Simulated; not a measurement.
# A bilayer of two ZrS₂ sheets: two sheets slid over each other

A grid of calculations on a bilayer of two ZrS₂ sheets (6 atoms in the cell), to see where the energy is lowest and how it rises around there.

Method: DFT PBE+D3(BJ), scalar-relativistic, plane waves, PAW.

6 further runs of the same task are left out: 6 set aside as unsound or not needed.

### Step 1. The system as given

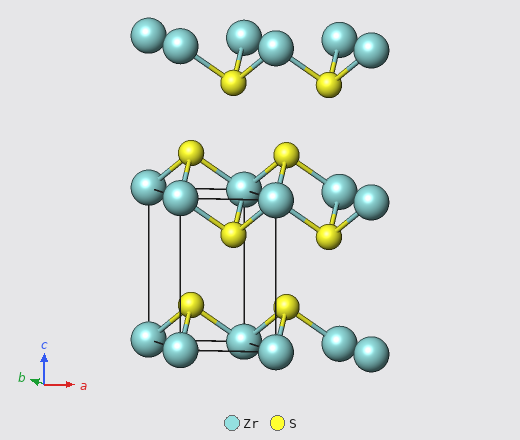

The starting structure, seen slightly off an axis (zirconium light teal, sulfur yellow). 2×1×2 cells are drawn. Atoms on the faces are drawn again on the opposite ones.

Structure file:

```cif
data_structure
_symmetry_space_group_name_H-M 'P-3m1'
_symmetry_Int_Tables_number 164
_cell_length_a 3.6358
_cell_length_b 3.6358
_cell_length_c 5.7219
_cell_angle_alpha 90.000
_cell_angle_beta 90.000
_cell_angle_gamma 120.000
_cell_volume 65.50
loop_
_atom_site_label
_atom_site_type_symbol
_atom_site_symmetry_multiplicity
_atom_site_Wyckoff_symbol
_atom_site_fract_x
_atom_site_fract_y
_atom_site_fract_z
_atom_site_occupancy
Zr1 Zr 1 a 0.00000 0.00000 0.00000 1
S1 S 2 d 0.33333 0.66667 0.25523 1
```

It is the result of an earlier relaxation at this level (volume 21.83 Å³/atom; gap on the mesh: 0.70 eV).

### Step 2. The lower layer alone in the bilayer's cell

The cell repeats along c, and a dipole correction in the vacuum removes the field between the copies.

The input, input.yaml:

```yaml
crystal:
  lattice:
    - [3.6488385572, 0.0, 0.0]
    - [-1.8244192786, 3.1599868848, 0.0]
    - [0.0, 0.0, 23.3343004398]
  atoms:
    - { symbol: S, position: [0.6666666667, 0.3333333333, 0.1928491498] }
    - { symbol: Zr, position: [0.0, 0.0, 0.2553569208] }
    - { symbol: S, position: [0.3333333333, 0.6666666667, 0.3178646919] }
basis:
  ecutwfc: 420
kpoints:
  mp_grid: { grid: [9, 9, 1] }
hamiltonian:
  xc: pbe
  pseudopotentials: { kind: paw, paw: { folder: soft_1 } }
  dispersion: d3bj
scf:
  occupations: { method: gaussian, width: 0.05 }
output:
  forces: true
  eigenvalues: true
efield:
  axis: 3
  dipole_correction: true
  ramp_width: 0.04
```

Launch:

```sh
dft run input.yaml --threads 1 --pin off --max-ram 3072MiB --backend cpu --events-out ev --progress --plain --runs-dir out
```

What it wrote (excerpt; [...] marks lines left out):

```text
Warning: RAYON_NUM_THREADS=1 ignored (pool sized by the plan → 1); use --threads N
[...]
Pseudopotentials: kind: paw
Pseudopotential: S, paw, valence charge 6, recommended cutoff 420 eV (normal), <dir>
Pseudopotential: Zr, paw, valence charge 12, recommended cutoff 420 eV (normal), <dir>
Functional definition: PBE
[...]
Crystal: 3 atoms, lattice volume = 269.051 Å³
Basis set: ecut = 420 eV, 5189 PW (Γ), exchange–correlation on 50×50×320 points (8 copies of the dense FFT grid, shifted against one another)
Bands: 16, of which v1, the nominal top of the filled ones, is band 12 counted from 1 (11 counted from 0)
Symmetry: 6 space group operations
k-points: 12 of 81 (time reversal used)
[...]
SCF converged after 10 iterations
Free energy (F): -5993.399294 eV
[...]
E sigma→0 (E₀):  -5993.399294 eV
Fermi energy:    -2.464938 eV
Dipole field:    D = 0.000072 V/Å  (p = 0.000107 e·Å, saw-weighted, corrected)
Work function:   Φ+ = 5.8397 eV   Φ− = 5.8413 eV
Levels:          The Fermi level and band energies are counted from a zero that moves with the ramp; work functions are not
[...]
--- Forces (eV/Å), atoms counted from 1 ---
  atom   1  S      0.00000000     0.00000000    -0.00027554
  atom   2  Zr     0.00000000     0.00000000     0.00021903
  atom   3  S      0.00000000    -0.00000000     0.00004814
[...]
--- Band table (eV; the first three rows and the last of 12) ---
  k-point 0: bands = ["-51.8855", "-29.9496", "-29.7925", "-29.7925", "-15.4724", "-14.3166", "-6.8005", "-5.6441", "-5.6441", "-3.9109", "-3.0279", "-3.0279", "-1.3464", "-1.3464", "-0.4544", "2.1969"]
[...]
```

It took 7 s on 1 thread of Arm Neoverse V1, shared host; peak memory 0.38 GiB.

Read from this run: gap on the mesh 1.13 eV; ionisation potential 6.40 eV; electron affinity 5.27 eV.

### Step 3. Variant: hubbard.sites [{species: Zr, l: d, u_eff: 8.0}], hubbard.double_counting fll, chi_scale 0.1, ecutwfc left out

input.yaml: that of step 2 with these lines changed.

```diff
@@ -9,4 +9,2 @@
     - { symbol: S, position: [0.3333333333, 0.6666666667, 0.3178646919] }
-basis:
-  ecutwfc: 420
 kpoints:
@@ -17,4 +15,6 @@
   dispersion: d3bj
+  hubbard: { sites: [{ species: Zr, l: d, u_eff: 8.0 }], double_counting: fll }
 scf:
   occupations: { method: gaussian, width: 0.05 }
+  initial_density: { chi_scale: 0.1 }
 output:
```

Launch:

```sh
dft run input.yaml --threads 1 --pin off --max-ram 3072MiB --backend cpu --events-out ev --progress --plain --runs-dir out
```

What it wrote (excerpt; [...] marks lines left out):

```text
Warning: RAYON_NUM_THREADS=1 ignored (pool sized by the plan → 1); use --threads N
S: projections on atomic orbitals take those of the free atom [Ne] 3s2 3p4, of charge +0.00 (hamiltonian.pseudopotentials.projection_atoms); the dataset's partial waves leave at most 1.5e-7 of an orbital's norm unspanned inside its sphere
[...]
--- Forces (eV/Å), atoms counted from 1 ---
  atom   1  S     -0.00000000     0.00000000    -0.56817048
  atom   2  Zr    -0.00000000    -0.00000000    -0.00005800
  atom   3  S      0.00000000    -0.00000000     0.56820635
[...]
--- Band table (eV; the first three rows and the last of 12) ---
  k-point 0: bands = ["-53.4774", "-31.4508", "-31.3169", "-31.3169", "-15.6165", "-14.3526", "-6.3148", "-5.6349", "-5.6349", "-3.9458", "-3.1105", "-3.1105", "0.4152", "0.4152", "0.8442", "2.1448"]
[...]
Occupation matrices written to <dir>
```

Wall time 11 s (1 thread of Arm Neoverse V1, shared host); peak memory 0.38 GiB.

```
    run     ending                                        energy change  gap (eV)  force (eV/Å)  cycles  time
 step 2  converged                                                    0      1.13          0.00      10   7 s
variant  converged  +2.30 eV/atom (U changed: no physical gain or loss)      2.84          0.57      10  11 s
```

Changing the Hubbard U and start moves the energy by +2.30 eV/atom, and the gap on the mesh goes from 1.13 to 2.84 eV and the largest force goes from 0.00 to 0.57 eV/Å. The U term adds an energy of its own, so the shift says nothing about which run is better. U shifts the shell's levels, filled ones down and empty ones up, which widens the gap here. Cost: 11 s against 7 s.

### Step 4. Plan of the scan

Atoms count from 1 in the order of the input.

The upper layer of a bilayer is slid over the lower one; relaxed at each slide: the heights of all atoms; the origin of the map has S4 above S3.

First coordinate, slide of the upper layer along the first cell vector, from S4 above S3: 6 values from 0.000 to 0.833, periodic. Second coordinate, slide of the upper layer along the second cell vector, from S4 above S3: 6 values from 0.000 to 0.833, periodic.

Relaxed at each point: the heights of all atoms. Points are written as (first, second).

The two vectors of the plane (Å): (3.649, 0.000, 0.000); (-1.824, 3.160, 0.000).

Below, 8 of the grid's runs; all are launched alike.

(Part 1 of 4 ends here.)
